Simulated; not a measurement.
Al

```
Al
1.0
     2.02398   -2.02398    0.00000
     2.02398    2.02398    0.00000
     0.00000    0.00000    4.12892
Al
2
Direct
  0.00000 0.00000 0.00000
  0.50000 0.50000 0.50000
```

Space group I4/mmm; changed on purpose from its base cell (zz strain of +2 %, PAW files); computed pressure about −3 GPa in this cell; computed without spin polarisation.

Computed with DFT, PBEsol, PAW with the program's default frozen-core files, scalar-relativistic.

In a PAW calculation such maps are meaningful between the atoms, not at the nuclei.

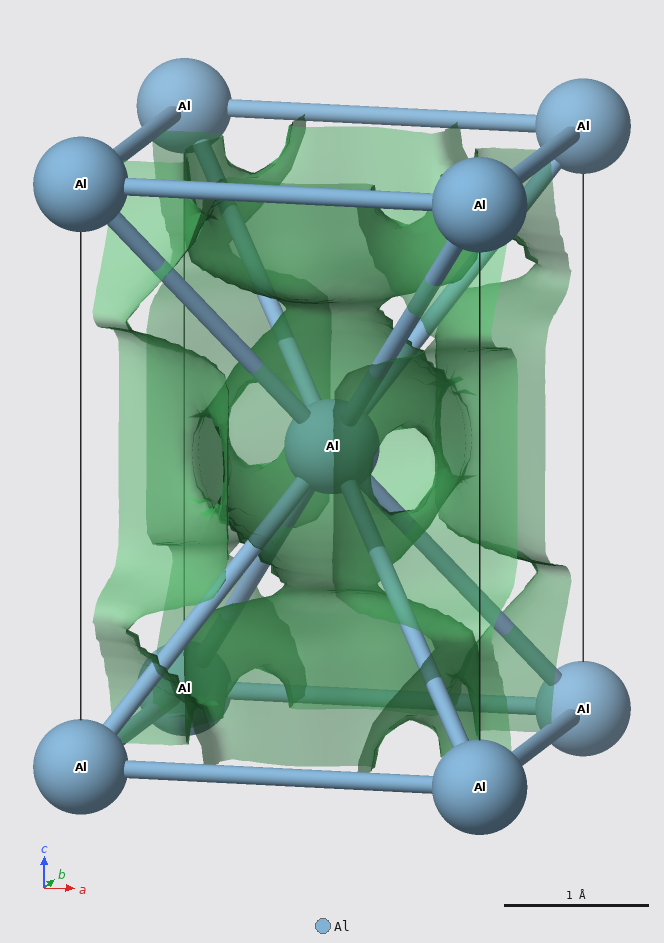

Figure 1. Isosurface of the ELF at 0.55 (green), seen slightly off an axis. Core shells and regions of very low density are left out. Sticks mark near contacts.

### What do the ELF domains correspond to?

At this value the surface marks out one network that runs through the whole crystal, counted in one cell of 2 atoms. Regions shared between cells count once. There are no localised bonds or lone pairs at this value. Along the contacts the grid gives the following. Al–Al (2.86 Å): the ELF peaks at about 0.65 between the atoms.

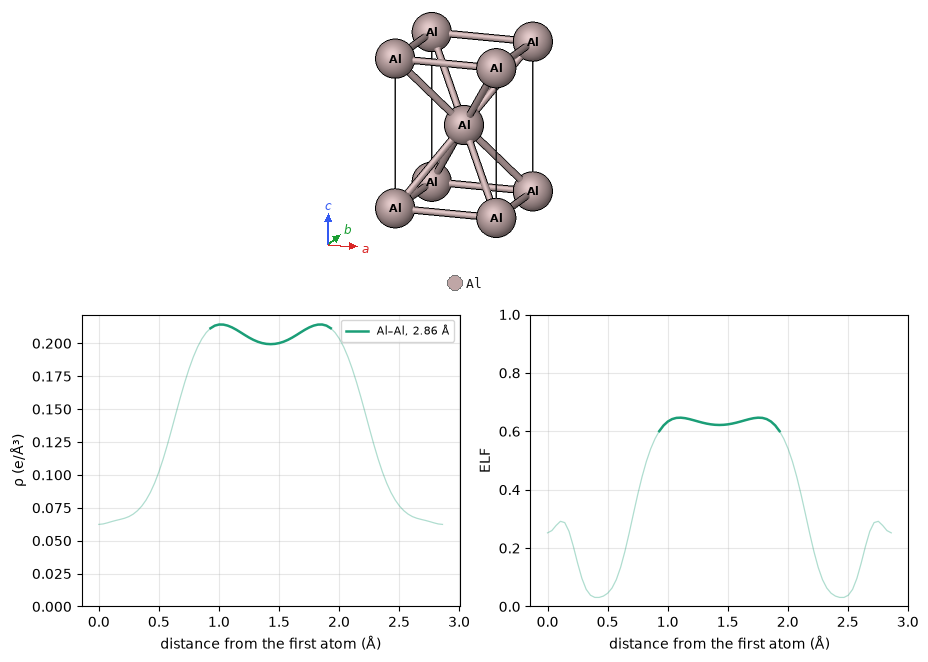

Figure 2. Valence pseudo-density and ELF along straight lines between neighbouring atoms. Thin, pale parts lie inside the atomic spheres. The structure is drawn too.

### What can be read from the curves?

Al–Al (2.86 Å): ρ is about 0.2 e/Å³ halfway; the ELF peaks at about 0.65 between the atoms.

### Does the calculation make it a metal, or give it a gap?

It is gapless in this calculation (a metal or semimetal).

Timing: the run behind this needed 2.7 s of wall time on one thread of Arm Neoverse V2, with a peak memory of 0.3 GiB. The command was `dft run input.yaml --threads 1 --pin off --max-ram 3072MiB --backend cpu --events-out ev --progress --plain --runs-dir out`. The host was shared with other jobs. The program was a development build.
